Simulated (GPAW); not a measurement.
# A GW chain in GPAW: P2Ru (Pnnm)

How does a plane-wave GW calculation on P2Ru (Pnnm) run from the first input to the gap?

Main program and level: GPAW 26.7.0; LDA and many-body steps on it, plane waves.

## Step 1: The structure

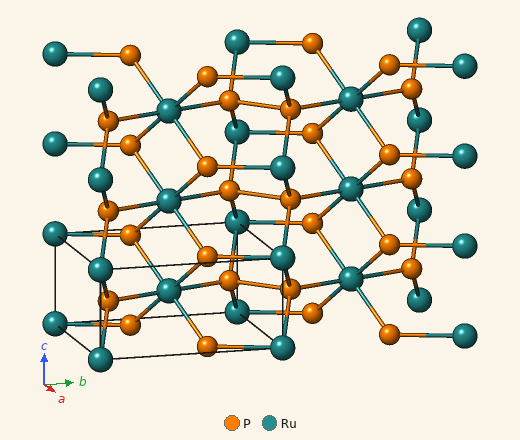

Start, viewed slightly off an axis; phosphorus orange, ruthenium teal. 1×2×3 cells are drawn. Some periodic images of atoms are drawn too.

The cell and positions come from the Crystallography Open Database and are kept as given unless a step says otherwise.

## Step 2: Ground state

This step: GPAW 26.7.0; DFT, LDA, plane waves, PAW.

The ground-state density comes first.

Input file run.py:

```python
import json
import numpy as np
from gpaw.mpi import world
from ase import Atoms
from gpaw import GPAW, PW, FermiDirac

atoms = Atoms(['P', 'P', 'P', 'P', 'Ru', 'Ru'],
    cell=[[5.1169000000, 0.0000000000, 0.0000000000],
      [0.0000000000, 5.8915000000, 0.0000000000],
      [0.0000000000, 0.0000000000, 2.8709000000]],
    scaled_positions=[[0.1617000000, 0.3727000000, 0.0000000000],
      [0.8383000000, 0.6273000000, 0.0000000000],
      [0.6617000000, 0.1273000000, 0.5000000000],
      [0.3383000000, 0.8727000000, 0.5000000000],
      [0.0000000000, 0.0000000000, 0.0000000000],
      [0.5000000000, 0.5000000000, 0.5000000000]],
    pbc=(True, True, True))
calc = GPAW(mode=PW(450),
    xc='LDA',
    kpts={'size': (6, 4, 8), 'gamma': True},
    occupations=FermiDirac(0.001),
    nbands=-9,
    convergence={'density': 1e-6, 'bands': -3},
    maxiter=100,
    txt='gs.txt')
atoms.calc = calc
res = {'energy': atoms.get_potential_energy()}
kpts = calc.get_ibz_k_points()
res['kpts'] = kpts
res['eigenvalues'] = [calc.get_eigenvalues(kpt=k) for k in range(len(kpts))]
res['n_electrons'] = calc.get_number_of_electrons()
calc.write('gs.gpw')

if world.rank == 0:
    with open('result.json', 'w') as f:
        json.dump(res, f, default=lambda x: x.tolist())
```

The run is started by

```
$ mpirun -n 8 gpaw python run.py
```

Numbers of over 12 decimals in the logs are rounded to 6 here.

Log:

```text
__  _  _
 | _ |_)|_||  |
 |__||  | ||/\| - 26.7.0

Input parameters:
  mode=PW(ecut=450.000000),
  convergence={'density': 1e-06, 'bands': -3},
  kpts=MonkhorstPack(size=(6, 4, 8), gamma=True),
  maxiter=100,
  nbands=-9,
  occupations=Occupations(name='fermi-dirac', width=0.001, fixmagmom=False),
  xc=XC(name='LDA')
  [... matrices ...]
Diagonalizing LCAO Hamiltonian
Converting LCAO to pw mode
     .------------.
    /|            |
   / |            |
  /  |   P        |
 *   .---Ru-------.
 |  /     P   P  /
 | /            /
 |/  P         /
 Ru-----------*

Atoms  # Å, Bohr magnetons
|   | symbol |        x |        y |        z |    initial magnetic moments |
| 0 |      P | 0.827403 | 2.195762 | 0.000000 | ( 0.0000,  0.0000,  0.0000) |
| 1 |      P | 4.289497 | 3.695738 | 0.000000 | ( 0.0000,  0.0000,  0.0000) |
| 2 |      P | 3.385853 | 0.749988 | 1.435450 | ( 0.0000,  0.0000,  0.0000) |
| 3 |      P | 1.731047 | 5.141512 | 1.435450 | ( 0.0000,  0.0000,  0.0000) |
| 4 |     Ru | 0.000000 | 0.000000 | 0.000000 | ( 0.0000,  0.0000,  0.0000) |
| 5 |     Ru | 2.558450 | 2.945750 | 1.435450 | ( 0.0000,  0.0000,  0.0000) |

Unit cell  # Å
| periodic |        x |        y |        z |  lengths |    angles |
|      yes | 5.116900 | 0.000000 | 0.000000 | 5.116900 | 90.000000 |
|      yes | 0.000000 | 5.891500 | 0.000000 | 5.891500 | 90.000000 |
|      yes | 0.000000 | 0.000000 | 2.870900 | 2.870900 | 90.000000 |

Number of symmetries: 4
Symmetry operations  # r_c * U_cc + t_c -> r_c
|   | kind |            matrix            |
| 0 |  E   |  1, 0, 0,  0, 1, 0,  0, 0, 1 |
| 1 |  σ   |  1, 0, 0,  0, 1, 0,  0, 0,-1 |
| 2 |  C2  | -1, 0, 0,  0,-1, 0,  0, 0, 1 |
| 3 |  i   | -1, 0, 0,  0,-1, 0,  0, 0,-1 |

BZ-sampling:
  Number of BZ points: 192
  Number of IBZ points: 70

  Monkhorst-Pack size: [6, 4, 8]
  Monkhorst-Pack shift: [0.083333, 0.125, 0.0625]

K-points  # in reciprocal-cell coordinates
|     |                                coordinates |     weight |
|   0 | (  0.00000000,   0.00000000,   0.00000000) | 0.00520833 |
|   1 | (  0.00000000,   0.00000000,   0.12500000) | 0.01041667 |
|   2 | (  0.00000000,   0.00000000,   0.25000000) | 0.01041667 |
|   3 | (  0.00000000,   0.00000000,   0.37500000) | 0.01041667 |
|   4 | (  0.00000000,   0.00000000,   0.50000000) | 0.00520833 |
|   5 | (  0.00000000,   0.25000000,   0.00000000) | 0.01041667 |
|   6 | (  0.00000000,   0.25000000,   0.12500000) | 0.02083333 |
|   7 | (  0.00000000,   0.25000000,   0.25000000) | 0.02083333 |
|   8 | (  0.00000000,   0.25000000,   0.37500000) | 0.02083333 |
|   9 | (  0.00000000,   0.25000000,   0.50000000) | 0.01041667 |
| ... |                                            |            |
|  69 | (  0.50000000,   0.50000000,   0.50000000) | 0.00520833 |

Plane wave coefficients: 1906
Cutoff: 450.000000 eV

Spin-components: 1 (collinear spins)
Bands:           35
Projectors:      32
Spin-degeneracy: 2
Datatype:        complex128

  Storage: CPU
  Wave functions: 72_637_600 bytes (9_079_700 per core)
  Projectors: 53_959_360 bytes (6_744_920 per core)
  [... matrices ...]
Parallelization:
  kpt:    8
  domain: 1
  band:   1

Density:
  Valence electrons: 52.0
  Components: 1
  Grid points: [27 30 15]
  Charge: 0.0  # |e|

Potential:
  Grid points: [27 30 15]

species:
  P:
    name:    Phosphorus
    Z:       15.0
    valence: 5
    core:    10
    charge:  0.0  # [|e|]
    compensation charges:
      type: gauss
      rc: 0.30  # [Å]
      lmax: 2
    cutoffs:
      filter: 1.69  # [Å]
      core: 1.81  # [Å]
    projectors
    | kind |    occ | energy [eV] | rcut [Å] |
    |   3s |  2.000 |     -14.015 |    0.953 |
    |   3p |  3.000 |      -5.596 |    0.953 |
    |    s |        |      13.197 |    0.953 |
    |    p |        |      21.615 |    0.953 |
    |    d |        |       0.000 |    0.953 |

    Using partial waves for P as LCAO basis

  Ru:
    name:    Ruthenium
    Z:       44.0
    valence: 16
    core:    28
    charge:  0.0  # [|e|]
    compensation charges:
      type: gauss
      rc: 0.39  # [Å]
      lmax: 2
    cutoffs:
      filter: 2.16  # [Å]
      core: 1.30  # [Å]
    projectors
    | kind |    occ | energy [eV] | rcut [Å] |
    |   4s |  2.000 |     -76.385 |    1.281 |
    |   5s |  1.000 |      -4.507 |    1.281 |
    |   4p |  6.000 |     -46.536 |    1.286 |
    |   5p |  0.000 |      -1.033 |    1.286 |
    |   4d |  7.000 |      -5.402 |    1.254 |
    |    d |        |      21.810 |    1.254 |

    Using partial waves for Ru as LCAO basis

Reference energy: -283337.253140  # eV

eigensolver:
  PPCG
  Converge bands: -3
  niter=2

density mixing:
  MSR1-Mixer
  Pratt-step length: 0.05
  Maximum mixing coefficient: 0.75
  Old densities: 10
  SVD Regularization: 0.005
  Good broyden scale: 1.0
  Trust region scale: 1.0
  Backstep threshold: 4.0
  History deletion threshold: 6.0
  Fourier metric: weight=20.0, sigma=0.015

occupation numbers:
  Fermi-Dirac:
    width: 0.0010  # eV

poisson solver:
  ecut: 3600.000000  # eV

xc functional:
  name: None

Initialization done in: 1.390 s

convergence criteria:
- Maximum integral of absolute [dens]ity change: 1e-06 electrons / valence electron
- Maximum [total energy] change in last 3 cyles: 0.0005 eV / valence electron
- Maximum integral of absolute [eigenst]ate change: 4e-08 eV^2 / valence electron
maximum number of iterations: 100

SCF iterations
|iter     |     time |      energy | eigst |  dens |
|iter:   1|  |  -51.872008 | +0.79 |       |
|iter:   2|  |  -51.477648 | -1.01 | -1.06 |
|iter:   3|  |  -50.252877 | -1.12 | -1.10 |
|iter:   4|  |  -50.162855 | -2.15 | -1.51 |
|iter:   5|  |  -50.118410 | -2.33 | -1.80 |
|iter:   6|  |  -50.123504 | -2.70 | -2.39 |
|iter:   7|  |  -50.115302c| -3.06 | -2.40 |
|iter:   8|  |  -50.115258c| -4.72 | -3.05 |
|iter:   9|  |  -50.115257c| -5.88 | -3.48 |
|iter:  10|  |  -50.115258c| -7.13 | -4.36 |
|iter:  11|  |  -50.115258c| -7.32 | -4.74 |
|iter:  12|  |  -50.115258c| -7.66c| -5.14 |
|iter:  13|  |  -50.115258c| -8.48c| -5.75 |
|iter:  14|  |  -50.115258c| -8.91c| -6.47c|

Converged in 14 steps
SCF loop duration: 10.330 s (0.738 s/step)
Energy contributions relative to reference atoms: (reference = -283337.253140)
  [... matrices ...]
Energy contributions:
  Kinetic:          22.588888
  Coulomb:         -26.003861
  Zero:             -0.574133
  External:          0.000000
  Xc:              -46.126152
  Entropy:          -0.000000
  Spinorbit:         0.000000
  ----------------------------
  Free energy:     -50.115258
  Extrapolated:    -50.115258

dipole moment: (-17.944631, -20.661102, -25.603004)  # |e|*Ang

Fermi level: 10.003
Eigenvalues  # (at kpt = [0.000, 0.000, 0.000])
| band index |      eig [eV] | occ [0-2] |
|          0 |       -62.533 |     2.000 |
|        ... |               |           |
|         18 |         6.698 |     2.000 |
|         19 |         7.293 |     2.000 |
|         20 |         7.547 |     2.000 |
|         21 |         7.619 |     2.000 |
|         22 |         8.412 |     2.000 |
|         23 |         8.790 |     2.000 |
|         24 |         9.083 |     2.000 |
|         25 |         9.348 |     2.000 |
|         26 |        11.182 |     0.000 |
[...]
|         30 |        14.328 |     0.000 |
|         31 |        15.454 |     0.000 |
|         32 |        16.205 |     0.000 |
|         33 |        16.365 |     0.000 |
|         34 |        16.612 |     0.000 |

Gap: 0.436 eV
Transition (v -> c):
  (s=0, k=14, n=25, [0.00, 0.50, 0.50]) -> (s=0, k=2, n=26, [0.00, 0.00, 0.25])
Direct/indirect transitions are different
Direct gap: 0.931 eV
Transition at: (s=0, k=7, n=25, [0.00, 0.25, 0.25])
# Writing to gs.gpw (mode='')
  [... matrices ...]
```

The job ended after 13 s (8 MPI ranks of Arm Neoverse V2, shared host; peak memory 1.4 GiB; 1.7 min of CPU time).

This step gave:

| Quantity | Value |
| --- | --- |
| total energy | -50.1153 eV |
| gap | 0.4355 eV |
| k of the valence top | 0, 0.5, 0.5 |
| k of the conduction bottom | 0, 0, 0.25 |
| least direct gap | 0.9311 eV |

The gap is indirect, with the least direct gap 0.50 eV higher.

## Step 3: Bands along the symmetry lines

The cheap functional maps the bands first; the places of the edges decide which points the dearer methods must see.

Input file run.py:

```python
import json
import numpy as np
from gpaw.mpi import world
from gpaw import GPAW

path = [[0.000000, 0.000000, 0.000000],
    [0.062500, 0.000000, 0.000000],
    [0.125000, 0.000000, 0.000000],
    [0.187500, 0.000000, 0.000000],
    [0.250000, 0.000000, 0.000000],
    [0.312500, 0.000000, 0.000000],
    [0.375000, 0.000000, 0.000000],
    [0.437500, 0.000000, 0.000000],
    [0.500000, 0.000000, 0.000000],
    [0.500000, 0.062500, 0.000000],
    [0.500000, 0.125000, 0.000000],
    [0.500000, 0.187500, 0.000000],
    [0.500000, 0.250000, 0.000000],
    [0.500000, 0.312500, 0.000000],
    [0.500000, 0.375000, 0.000000],
    [0.500000, 0.437500, 0.000000],
    [0.500000, 0.500000, 0.000000],
    [0.437500, 0.500000, 0.000000],
    [0.375000, 0.500000, 0.000000],
    [0.312500, 0.500000, 0.000000],
    [0.250000, 0.500000, 0.000000],
    [0.187500, 0.500000, 0.000000],
    [0.125000, 0.500000, 0.000000],
    [0.062500, 0.500000, 0.000000],
    [0.000000, 0.500000, 0.000000],
    [0.000000, 0.437500, 0.000000],
    [0.000000, 0.375000, 0.000000],
    [0.000000, 0.312500, 0.000000],
    [0.000000, 0.250000, 0.000000],
    [0.000000, 0.187500, 0.000000],
    [0.000000, 0.125000, 0.000000],
    [0.000000, 0.062500, 0.000000],
    [0.000000, 0.000000, 0.000000],
    [0.000000, 0.000000, 0.062500],
    [0.000000, 0.000000, 0.125000],
    [0.000000, 0.000000, 0.187500],
    [0.000000, 0.000000, 0.250000],
    [0.000000, 0.000000, 0.312500],
    [0.000000, 0.000000, 0.375000],
    [0.000000, 0.000000, 0.437500],
    [0.000000, 0.000000, 0.500000],
    [0.062500, 0.000000, 0.500000],
    [0.125000, 0.000000, 0.500000],
    [0.187500, 0.000000, 0.500000],
    [0.250000, 0.000000, 0.500000],
    [0.312500, 0.000000, 0.500000],
    [0.375000, 0.000000, 0.500000],
    [0.437500, 0.000000, 0.500000],
    [0.500000, 0.000000, 0.500000],
    [0.500000, 0.062500, 0.500000],
    [0.500000, 0.125000, 0.500000],
    [0.500000, 0.187500, 0.500000],
    [0.500000, 0.250000, 0.500000],
    [0.500000, 0.312500, 0.500000],
    [0.500000, 0.375000, 0.500000],
    [0.500000, 0.437500, 0.500000],
    [0.500000, 0.500000, 0.500000],
    [0.437500, 0.500000, 0.500000],
    [0.375000, 0.500000, 0.500000],
    [0.312500, 0.500000, 0.500000],
    [0.250000, 0.500000, 0.500000],
    [0.187500, 0.500000, 0.500000],
    [0.125000, 0.500000, 0.500000],
    [0.062500, 0.500000, 0.500000],
    [0.000000, 0.500000, 0.500000],
    [0.000000, 0.437500, 0.500000],
    [0.000000, 0.375000, 0.500000],
    [0.000000, 0.312500, 0.500000],
    [0.000000, 0.250000, 0.500000],
    [0.000000, 0.187500, 0.500000],
    [0.000000, 0.125000, 0.500000],
    [0.000000, 0.062500, 0.500000],
    [0.000000, 0.000000, 0.500000],
    [0.500000, 0.000000, 0.000000],
    [0.500000, 0.000000, 0.062500],
    [0.500000, 0.000000, 0.125000],
    [0.500000, 0.000000, 0.187500],
    [0.500000, 0.000000, 0.250000],
    [0.500000, 0.000000, 0.312500],
    [0.500000, 0.000000, 0.375000],
    [0.500000, 0.000000, 0.437500],
    [0.500000, 0.000000, 0.500000],
    [0.000000, 0.500000, 0.000000],
    [0.000000, 0.500000, 0.062500],
    [0.000000, 0.500000, 0.125000],
    [0.000000, 0.500000, 0.187500],
    [0.000000, 0.500000, 0.250000],
    [0.000000, 0.500000, 0.312500],
    [0.000000, 0.500000, 0.375000],
    [0.000000, 0.500000, 0.437500],
    [0.000000, 0.500000, 0.500000],
    [0.500000, 0.500000, 0.000000],
    [0.500000, 0.500000, 0.062500],
    [0.500000, 0.500000, 0.125000],
    [0.500000, 0.500000, 0.187500],
    [0.500000, 0.500000, 0.250000],
    [0.500000, 0.500000, 0.312500],
    [0.500000, 0.500000, 0.375000],
    [0.500000, 0.500000, 0.437500],
    [0.500000, 0.500000, 0.500000]]
calc = GPAW('gs.gpw').fixed_density(kpts=path,
    symmetry='off',
    nbands=36,
    convergence={'bands': 32},
    txt='bands.txt')
res = {}
kpts = calc.get_ibz_k_points()
res['kpts'] = kpts
res['eigenvalues'] = [calc.get_eigenvalues(kpt=k) for k in range(len(kpts))]
res['n_electrons'] = calc.get_number_of_electrons()

if world.rank == 0:
    with open('result.json', 'w') as f:
        json.dump(res, f, default=lambda x: x.tolist())
```

The run is started by

```
$ mpirun -n 8 gpaw python run.py
```

Log:

```text
Diagonalizing LCAO Hamiltonian
Converting LCAO to pw mode
convergence criteria:
- Maximum integral of absolute [eigenst]ate change: 4e-08 eV^2 / valence electron
maximum number of iterations: 100

SCF iterations
|iter     |     time |      energy | eigst |  dens |
|iter:   1|  |             | +0.62 |       |
|iter:   2|  |             | -1.02 |       |
|iter:   3|  |             | -2.10 |       |
[...]
|iter:   9|  |             | -6.58 |       |
|iter:  10|  |             | -7.30 |       |
|iter:  11|  |             | -7.91c|       |
SCF steps: 11
  __  _  _
 | _ |_)|_||  |
 |__||  | ||/\| - 26.7.0

Input parameters:
  mode=PW(ecut=450.000000),
  convergence={'bands': 32},
  gpts=array([27, 30, 15]),
  kpts=KPoints(kpts=array([[0.    , 0.    , 0.    ],
         [0.0625, 0.    , 0.    ],
         [0.125 , 0.    , 0.    ],
         [0.1875, 0.    , 0.    ],
         [0.25  , 0.    , 0.    ],
         [0.3125, 0.    , 0.    ],
         [0.375 , 0.    , 0.    ],
[...]
[0.5   , 0.0625, 0.    ],
[...]
[0.5   , 0.1875, 0.    ],
[...]
[0.5   , 0.3125, 0.    ],
[...]
[0.    , 0.    , 0.0625],
[...]
[0.    , 0.    , 0.1875],
[...]
[0.    , 0.    , 0.3125],
[...]
[0.1875, 0.5   , 0.5   ],
[...]
[0.0625, 0.5   , 0.5   ],
[...]
[0.    , 0.1875, 0.5   ],
[...]
[0.    , 0.0625, 0.5   ],
[...]
[0.5   , 0.5   , 0.25  ],
         [0.5   , 0.5   , 0.3125],
         [0.5   , 0.5   , 0.375 ],
         [0.5   , 0.5   , 0.4375],
         [0.5   , 0.5   , 0.5   ]])),
  maxiter=100,
  nbands=36,
  occupations=Occupations(name='fermi-dirac', width=0.001, fixmagmom=False),
  parallel={},
  symmetry=Symmetry(point_group=False, time_reversal=False),
  xc=XC(name='LDA')
```

Wall time 15 s (8 MPI ranks); peak memory 1.6 GiB.

This step gave:

```yaml
gap: 0.4355 eV
k_of_the_valence_top: 0, 0.5, 0.5
k_of_the_conduction_bottom: 0, 0, 0.25
least_direct_gap: 1.226 eV
```

The gap is 0.436 eV, as in the run before at this level.

The electronic bands at the labelled points (eV, zero at the top of the highest filled band):

| point | band 23 | band 24 | band 25 | band 26 | band 27 | band 28 | band 29 | band 30 |
| --- | --- | --- | --- | --- | --- | --- | --- | --- |
| Γ | -1.22 | -0.84 | -0.55 | -0.28 | 1.55 | 3.06 | 3.45 | 3.94 |
| X | -1.06 | -1.06 | -0.53 | -0.53 | 3.80 | 3.80 | 3.85 | 3.85 |
| S | -0.50 | -0.50 | -0.41 | -0.41 | 2.62 | 2.62 | 4.09 | 4.09 |
| Y | -0.63 | -0.63 | -0.62 | -0.62 | 2.75 | 2.75 | 3.06 | 3.06 |
| Γ | -1.22 | -0.84 | -0.55 | -0.28 | 1.55 | 3.06 | 3.45 | 3.94 |
| Z | -1.09 | -1.09 | -0.91 | -0.91 | 1.13 | 1.13 | 3.02 | 3.02 |
| U | -2.07 | -2.07 | -1.24 | -1.24 | 2.01 | 2.01 | 3.31 | 3.31 |
| R | -1.54 | -1.54 | -0.29 | -0.29 | 1.51 | 1.51 | 2.69 | 2.69 |
| T | -1.95 | -1.95 | 0.00 | 0.00 | 1.30 | 1.30 | 1.92 | 1.92 |
| Z | -1.09 | -1.09 | -0.91 | -0.91 | 1.13 | 1.13 | 3.02 | 3.02 |
| jump to X | -1.06 | -1.06 | -0.53 | -0.53 | 3.80 | 3.80 | 3.85 | 3.85 |
| U | -2.07 | -2.07 | -1.24 | -1.24 | 2.01 | 2.01 | 3.31 | 3.31 |
| jump to Y | -0.63 | -0.63 | -0.62 | -0.62 | 2.75 | 2.75 | 3.06 | 3.06 |
| T | -1.95 | -1.95 | 0.00 | 0.00 | 1.30 | 1.30 | 1.92 | 1.92 |
| jump to S | -0.50 | -0.50 | -0.41 | -0.41 | 2.62 | 2.62 | 4.09 | 4.09 |
| R | -1.54 | -1.54 | -0.29 | -0.29 | 1.51 | 1.51 | 2.69 | 2.69 |

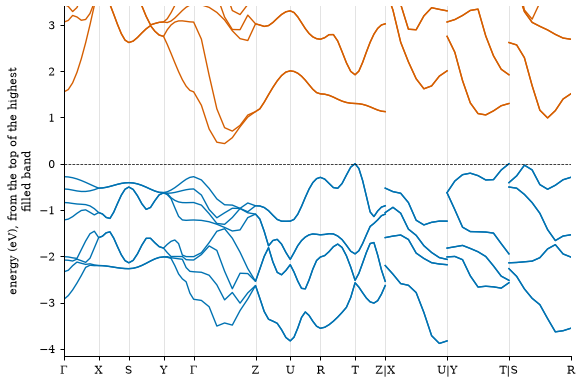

Electronic bands along the path; lines of filled and empty bands in two colours.

## Step 4: Empty states on the mesh, 4×4×6 mesh, 112 bands

The sums over transitions need many empty states on a uniform mesh; this step solves for them.

Input file run.py:

```python
import json
import numpy as np
from gpaw.mpi import world
from gpaw import GPAW

calc = GPAW('gs.gpw').fixed_density(kpts={'size': (4, 4, 6), 'gamma': True},
    nbands=130,
    convergence={'bands': 112},
    txt='nscf.txt')
calc.write('full.gpw', mode='all')
res = {}
kpts = calc.get_ibz_k_points()
res['kpts'] = kpts
res['eigenvalues'] = [calc.get_eigenvalues(kpt=k) for k in range(len(kpts))]
res['n_electrons'] = calc.get_number_of_electrons()

if world.rank == 0:
    with open('result.json', 'w') as f:
        json.dump(res, f, default=lambda x: x.tolist())
```

The run is started by

```
$ mpirun -n 8 gpaw python run.py
```

Log:

```text
Diagonalizing LCAO Hamiltonian
Converting LCAO to pw mode
convergence criteria:
- Maximum integral of absolute [eigenst]ate change: 4e-08 eV^2 / valence electron
maximum number of iterations: 100

SCF iterations
|iter     |     time |      energy | eigst |  dens |
|iter:   1|  |             | +3.66 |       |
|iter:   2|  |             | +2.44 |       |
|iter:   3|  |             | +1.31 |       |
[...]
|iter:  10|  |             | -6.12 |       |
|iter:  11|  |             | -7.01 |       |
|iter:  12|  |             | -7.47c|       |
SCF steps: 12
  __  _  _
 | _ |_)|_||  |
 |__||  | ||/\| - 26.7.0

Input parameters:
  mode=PW(ecut=450.000000),
  convergence={'bands': 112},
  gpts=array([27, 30, 15]),
  kpts=MonkhorstPack(size=(4, 4, 6), gamma=True),
  maxiter=100,
  nbands=130,
  occupations=Occupations(name='fermi-dirac', width=0.001, fixmagmom=False),
  parallel={},
  xc=XC(name='LDA')
# Writing to full.gpw (mode='all')
  [... matrices ...]

timing:  # [seconds]
  Total: 0.070  # ━━━━━━━━━━━━━━━━━━━━━━━━━━━━━━━━━━━━━━━━━━━━━━━━━━━━━━━━━━━
```

Elapsed: 27 s, on 8 MPI ranks; peak memory 1.7 GiB; 3.5 min of CPU time.

This step gave:

- gap: 0.5268 eV
- k of the valence top: 0, 0.5, 0.5
- k of the conduction bottom: 0, 0, 0.1667
- least direct gap: 1.167 eV
- k points computed: 40
- lowest point of the top converged band, above the valence top: 45.32 eV

On this mesh the gap is 0.527 eV. The earlier step found 0.436 eV, so this mesh misses an edge.

(Continued in part 2 of 2.)

[Paths, hosts, dates, memory and timing lines, banners, echoed tables and standing remarks are left out of the program output.]

[Logs are printed without paths, hosts, clocks, repeated set-up lines and the standing remarks that a program may print on its own settings, such as how far it seeks lower states.]

[Runs of the session that timed out or met a known fault of the program may be left out.]

[Hosts, paths, dates, database ids (printed as entryN), source tags and the programs' standing remarks are cut or masked in the printed files.]
